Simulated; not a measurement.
# Effective band structure of TmPd3, part 2 of 2

Aim: the bands of TmPd3 unfolded onto the small cell's zone, to see what the superstructure does to them. Spin–orbit coupling is left out of the bands unless a step names it.

DFT, LDA+U, plane-wave PAW, default files, scalar-relativistic.

So far: Set-up; Effective bands.

In doubt: a part-filled 4f shell, where there is one, can sit in one of many states, so energies may not be the lowest and differences between runs may mislead.

### Step 2. Effective bands (continued)

Peaks of A(k,E) at the labelled points: for each region the eleven nearest the zero at most, each over 6 % of that point's highest, and the highest may be left out; weight and spread sum the levels within three half widths or 0.3 eV, so near peaks share levels. Peaks of the spectral function, the first 40 of 58 rows:

```
point  weight on  E (eV)  A (1/eV)  weight near the peak  rms spread of levels (eV)
    Γ      total   -7.78     0.999                 0.487                          0
    Γ      total   -6.72      4.65                 3.206                      0.095
    Γ      total    -5.8     1.387                 1.266                      0.198
    Γ      total    -5.5     1.475                 1.266                      0.198
    Γ      total   -4.86     0.655                 0.714                      0.392
    Γ      total   -4.44     0.691                 0.473                      0.206
    Γ      total   -2.26     7.695                  4.78                      0.013
    Γ      total   -0.94     4.604                 2.772                      0.009
    Γ      total    0.28     0.937                 0.483                      0.001
    X      total   -7.78     0.932                 0.504                          0
    X      total   -6.72     1.643                 1.265                      0.137
    X      total   -5.46     1.671                 1.426                      0.306
    X      total   -4.74     3.579                 4.094                      0.256
    X      total   -4.44     3.943                  3.84                      0.191
    X      total   -2.26     0.761                 0.408                      0.014
    X      total   -0.92     0.968                 1.075                      0.268
    X      total    0.06      3.75                  3.17                      0.218
    U      total   -6.72     1.576                 1.246                      0.143
    U      total   -5.84     1.219                  1.23                      0.201
    U      total    -5.5     1.423                 1.279                      0.212
    U      total   -4.08     3.321                 3.738                      0.294
    U      total    -3.5     3.259                 2.852                      0.268
    U      total   -2.68      0.83                 0.287                      0.017
    U      total    -1.4     3.314                 2.842                      0.267
    U      total   -0.46      1.69                 1.536                      0.269
    U      total    0.36     1.087                 0.625                      0.068
    U      total    2.22     0.404                 0.192                      0.024
    K      total   -6.72     1.576                 1.246                      0.143
    K      total   -5.84     1.219                  1.23                      0.201
    K      total    -5.5     1.423                 1.279                      0.212
    K      total   -4.08     3.321                 3.738                      0.294
    K      total    -3.5     3.259                 2.852                      0.268
    K      total   -2.68      0.83                 0.287                      0.017
    K      total    -1.4     3.314                 2.842                      0.267
    K      total   -0.46      1.69                 1.536                      0.269
    K      total    0.36     1.087                 0.625                      0.068
    K      total    2.22     0.404                 0.192                      0.024
    L      total   -6.72     1.551                  1.25                      0.148
    L      total   -5.82      1.27                  1.25                      0.215
    L      total   -5.48      1.47                  1.25                      0.215
```

The DOS has structure finer than the step of the table below, so its rows give means over 2 eV, whole bins alone (the curve runs from -26.1 to 8.78 eV). Peaks (eV: height): total -24.5: 19.7, -23.9: 20.8, -7.8: 19.6, -6.7: 20; Pd 4d -3.9: 8.04, -3.0: 8.28, -2.0: 13.8, -1.5: 9.81; Tm 4f -7.8: 19.5, -6.7: 19.9, -5.5: 17.6, 0.4: 14.9; Tm 5d -4.0: 1.33, -1.5: 0.927, 3.1: 3.73, 5.4: 1.14; Tm 6s -4.5: 0.411, -4.0: 0.388, -0.4: 0.305, 6.9: 0.329.

* holds the states left over by the projection beside any projected weight of its own, shared among the starred shells. DOS against E, zero at the Fermi level; means over each step; 7 of 9 lines; values in states/eV/cell:

```
E (eV)  total    Pd 4d   Tm 4f   Tm 5d    Tm 6s   Pd 5p*   Tm 6p*
   -24   3.00   0.0281  9.6e-5  0.0118  0.00278  0.00109        0
   -22      0        0       0       0        0        0        0
   -20      0        0       0       0        0        0        0
   -18      0        0       0       0        0        0        0
   -16      0        0       0       0        0        0        0
   -14      0        0       0       0        0        0        0
   -12      0        0       0       0        0        0        0
   -10      0        0       0       0        0        0        0
    -8   1.35  0.00187    1.35  7.0e-5   4.6e-5  0.00242   7.3e-4
    -6   4.91   0.0540    4.60  0.0424    0.174   0.0138  0.00528
    -4   5.98     4.86  0.0377   0.693    0.222   0.0792   0.0382
    -2   8.25     7.46  0.0434   0.504   0.0560    0.118   0.0541
     0   3.40     1.76   0.963   0.368    0.184   0.0917   0.0290
     2   1.98    0.345  1.8e-4   0.891   0.0748    0.499    0.166
     4   2.07    0.325  2.8e-4    1.46   0.0507    0.175   0.0563
     6   1.62   0.0939  1.4e-4   0.678    0.142    0.524    0.175
```

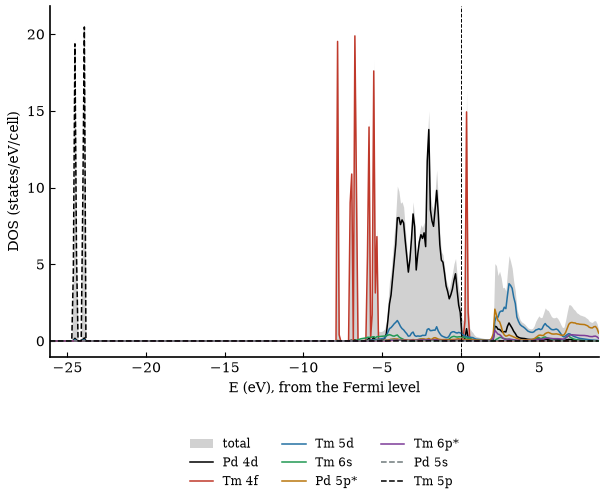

DOS against E.

Simulated valence spectra by photon energy, shown to 13 eV, since a deeper line would dwarf them at some energies; the 100 % can be that line's tail at the edge; this run's widths, added to any smearing of the DOS itself: Gaussian 0.6 eV, Lorentzian 0.2 eV. Table of intensity by binding energy, zero at the Fermi level; values in % of the maximum within 13 eV:

```
binding energy (eV)  21.2 eV  40.8 eV  100 eV  1486.7 eV  8047.8 eV
                 -1     1.61     1.58   0.311      0.992       1.80
                  0     20.3     19.3    2.56       11.0       22.1
                  1     55.3     55.0    6.42       30.2       56.0
                  2     99.6     99.7    11.3       54.3       99.6
                  3     74.3     74.4    8.68       40.8       74.4
                  4     75.9     72.5    10.1       41.6       80.6
                  5     11.0     10.4    25.6       29.5       31.6
                  6     4.06     5.94    63.6       64.2       48.6
                  7     3.40     6.24    85.4       85.4       60.0
                  8     1.53     2.75    36.9       36.9       25.9
                  9    0.343    0.402    1.87       1.99       1.69
                 10    0.231    0.254   0.716      0.807      0.823
                 11    0.172    0.188   0.401      0.474      0.574
                 12        -    0.148   0.262      0.321      0.468
```

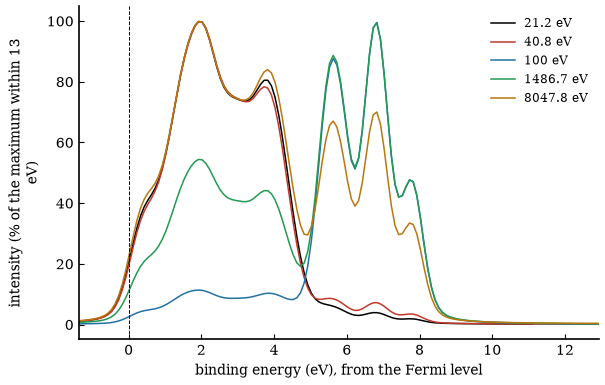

Intensity against binding energy.

Maxima picked by a test of local sharpness, so broad peaks and shoulders can be missing; peaks within 0.45 eV of a curve's cut are left out. Valence peaks, by row:

```
photon energy (eV)  binding energy (eV)  height (% of the maximum within 13 eV)  main shell  its share (%)
              21.2                  3.8                                   80.71       Pd 4d          90.78
              21.2                 1.95                                     100       Pd 4d          94.54
              40.8                 24.2                                   31.39       Tm 5p          98.22
              40.8                  6.8                                   7.278       Tm 4f          86.45
              40.8                 3.75                                   78.45       Pd 4d          97.98
              40.8                 1.95                                     100       Pd 4d          98.81
               100                24.25                                   9.968       Tm 5p          99.12
               100                 7.75                                   47.98       Tm 4f          99.89
               100                  6.8                                     100       Tm 4f          99.89
               100                 5.65                                   87.71       Tm 4f          99.57
               100                 3.85                                   10.34       Pd 4d          71.67
               100                  1.9                                   11.37       Pd 4d          84.56
              1487                24.25                                      34       Tm 5p          99.02
              1487                 7.75                                   47.98       Tm 4f          99.43
              1487                  6.8                                     100       Tm 4f          99.44
              1487                 5.65                                    88.7       Tm 4f          98.01
              1487                 3.75                                   44.22       Pd 4d          91.53
              1487                 1.95                                    54.5       Pd 4d          95.47
              8048                24.25                                   581.3       Tm 5p          99.87
              8048                 7.75                                   33.66       Tm 4f          97.96
              8048                  6.8                                   70.45       Tm 4f          97.54
              8048                  5.6                                   67.11       Tm 4f          89.35
              8048                  3.8                                   84.01       Pd 4d          84.76
              8048                 1.95                                     100       Pd 4d          91.87
```

Shapes are the site's partial DOS without matrix elements, which overweights lines from ligand s bands. Intensity, Pd L-beta2 against emission energy less the core level's binding energy, zero at the Fermi level; read off at these points:

```
emission energy less the core level's binding energy (eV)  intensity, Pd L-beta2 (% of the unpolarised maximum)
                                                    -26.0                                                 0.486
                                                    -25.0                                                 0.644
                                                    -24.0                                                 0.745
                                                    -23.0                                                 0.666
                                                    -22.0                                                 0.628
                                                    -21.0                                                 0.656
                                                    -20.0                                                 0.714
                                                    -19.0                                                 0.793
                                                    -18.0                                                 0.893
                                                    -17.0                                                  1.02
                                                    -16.0                                                  1.17
                                                    -15.0                                                  1.37
                                                    -14.0                                                  1.62
                                                    -13.0                                                  1.95
                                                    -12.0                                                  2.40
                                                    -11.0                                                  3.02
                                                    -10.0                                                  3.92
                                                     -9.0                                                  5.32
                                                     -8.0                                                  7.65
                                                     -7.0                                                  12.0
                                                     -6.0                                                  21.1
                                                     -5.0                                                  42.0
                                                     -4.0                                                  74.4
                                                     -3.0                                                  95.2
                                                     -2.3                                                 100.0
                                                     -2.0                                                  98.7
                                                     -1.0                                                  76.7
                                                      0.0                                                  44.9
                                                      1.0                                                  22.6
```

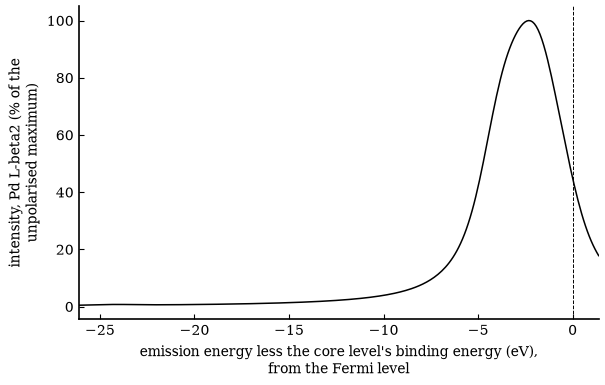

Intensity, Pd L-beta2 against emission energy less the core level's binding energy.

Sums over each group's atoms; left-over states aren't shared out by site. Site centres, by row:

```
group  element  shell  occupied states  centre of occupied part (eV)  centre up to the window's top (eV)
  Tm1       Tm     6s            1.113                        -3.914                             -0.6535
  Tm1       Tm     5p            5.908                        -24.24                              -24.24
  Tm1       Tm     5d            2.961                        -2.944                                1.72
  Tm1       Tm     4f            12.08                        -6.421                              -5.499
  Pd2       Pd     5s           0.1872                        -4.077                               -2.46
  Pd2       Pd     4d            28.04                        -2.495                              -2.151
```

The spectra weight each projected shell by its atomic cross section (Dirac–Hartree–Slater) and angular factor, for unpolarised light with the analyser at 60° from the beam. Broadening, on top of any smearing of the DOS itself: a Gaussian of 0.6 eV and a Lorentzian of 0.2 eV plus 0 times the binding energy (full widths), Fermi edge at 300 K. Curves are cut 10 eV under the photon energy, above any shell that the free atom's threshold puts out of reach, or at the lower edge of the window: 11.2 eV at 21.2 eV, 26.1 eV at 40.8 eV, 26.1 eV at 100 eV, 26.1 eV at 1486.7 eV and 26.1 eV at 8047.8 eV. A star in tables and legends marks shells that hold the states left over by the projection (1.2 % of the filled ones), a stand-in for orbitals that the files don't project on. Dipole terms alone, which is rough above 3 keV; no background, satellites or final-state effects.

Share of each shell in the spectrum's area (%), by photon energy:

```
shell  21.2 eV  40.8 eV  100 eV  1486.7 eV  8047.8 eV
Tm 5p      0.0     10.4     4.9       10.0       60.3
Tm 5d      7.5      1.4     0.7        1.2        2.1
Tm 4f      1.9      3.5    82.2       49.3       11.9
Pd 4d     90.6     84.6    12.1       39.3       24.2
```

Cross sections used, in Mb an electron:

```
shell  21.2 eV  40.8 eV  100 eV  1486.7 eV  8047.8 eV
Tm 5p        -      1.7   0.069     0.0020     7.0e-5
Tm 5d      2.1     0.46   0.017     4.6e-4     5.1e-6
Tm 4f     0.12     0.29    0.57     0.0049     7.1e-6
Pd 4d      2.7      3.1   0.034     0.0016     6.2e-6
```

States with weight above 0.08 nearest the zero at Γ of the zone, within the window kept, -7.8 to 3.5 eV (levels that the program groups as degenerate share a row):

```
E (eV)  weight, total  spin
 -4.41           0.10  down
 -2.29           0.80    up
 -2.27           1.60    up
 -2.26           0.80  down
 -2.25           1.59  down
 -0.95           0.70    up
 -0.94           0.69    up
 -0.93           0.69  down
 -0.92           0.69  down
  0.30           0.48  down
```

States with weight above 0.08 nearest the zero at X of the zone, within the window kept, -7.8 to 3.5 eV (levels that the program groups as degenerate share a row):

```
E (eV)  weight, total  spin
 -2.25           0.11  down
 -0.95           0.15    up
 -0.93           0.15  down
 -0.39           0.33    up
 -0.38           0.33  down
  0.06           0.50    up
  0.06           0.50    up
  0.06           0.50  down
  0.07           0.50  down
  0.30           0.51  down
```

At this lattice the functional leaves a pressure of -5.9 GPa, which narrows the bands against the functional's own equilibrium. At the Fermi level the DOS is 2.46 states/eV a cell, and on the broadened curves Pd 4d holds 60 % of the total there.

### Step 3. Summary of results

* least gap of the main run, on its meshes and path: under 0.05 eV or none
* weight of the stored levels near the edges (6 eV each way at most) held by levels of under half a state: 55 %, in 24.1 levels a point
* strongest listed peak within 13 eV of the zero, at 1486.7 eV: 6.8 eV binding, mostly Tm 4f
* strongest listed peak within 13 eV of the zero, at 21.2 eV: 1.9 eV binding, mostly Pd 4d
* Tm 4f centre of the filled part: -6.42 eV (12.1 states an atom)

What this shows: In TmPd3, 13 % of the unfolded weight of the stored levels near the edges (6 eV each way at most) lies in levels of weight 0.8 or more, which follow one band of the small cell, and 55 % in levels under 0.5 (counting the strongest levels, 40 or so a point); close or degenerate levels can share a band's weight without a visible splitting, and the cell has no clear gap on its mesh. At 21.2 eV the valence spectrum has its highest listed peaks within 10.8 eV at 1.9 eV (Pd 4d) and 3.8 eV (Pd 4d). At 1486.7 eV the valence spectrum has its highest listed peaks within 13 eV at 1.9 eV (Pd 4d), 3.8 eV (Pd 4d), 5.7 eV (Tm 4f), 6.8 eV (Tm 4f) and 7.8 eV (Tm 4f). The shell named is the one with most of the intensity, cross sections included, not always the one with most states there. The state is magnetic, reached from one typed start; no other magnetic start was tried. Band theory can't give the multiplets or the screened and unscreened peaks that open f shells show in photoemission, so the f part is a rough guide. Spin–orbit coupling is left out, which matters for the heavy atoms here. The small cell is a construct: the lattice that results if the sites told apart by the superstructure are taken as alike. No such crystal need exist. Point labels of the unfolded spectra are those of the small cell's ideal zone; band tables of other cells use their own zones, and a strained cell shifts the points a little. In an ordered cell, fractional weights come from the new period, which folds the small cell's bands onto each other and mixes them.

Measured cost: 77 s on 4 threads of Intel Xeon 6975P-C (Granite Rapids), shared host (SCF, states at listed k-points, bands and DOS, LDA+U, spin-polarised, TmPd3, 4 atoms, k-mesh 8×8×8, cutoff 420 eV, dense mesh 12×12×12).

[Logs are printed without paths, hosts, clocks, repeated set-up lines and the standing remarks that a program may print on its own settings, such as how far it seeks lower states.]

[Hosts, paths, dates, database ids (printed as entryN), source tags and the programs' standing remarks are cut or masked in the printed files.]

[Maps of the electrostatic potential energy from the program leave out the sawtooth potential of an applied field or a dipole correction, so their vacuum need not be flat; work functions include it.]
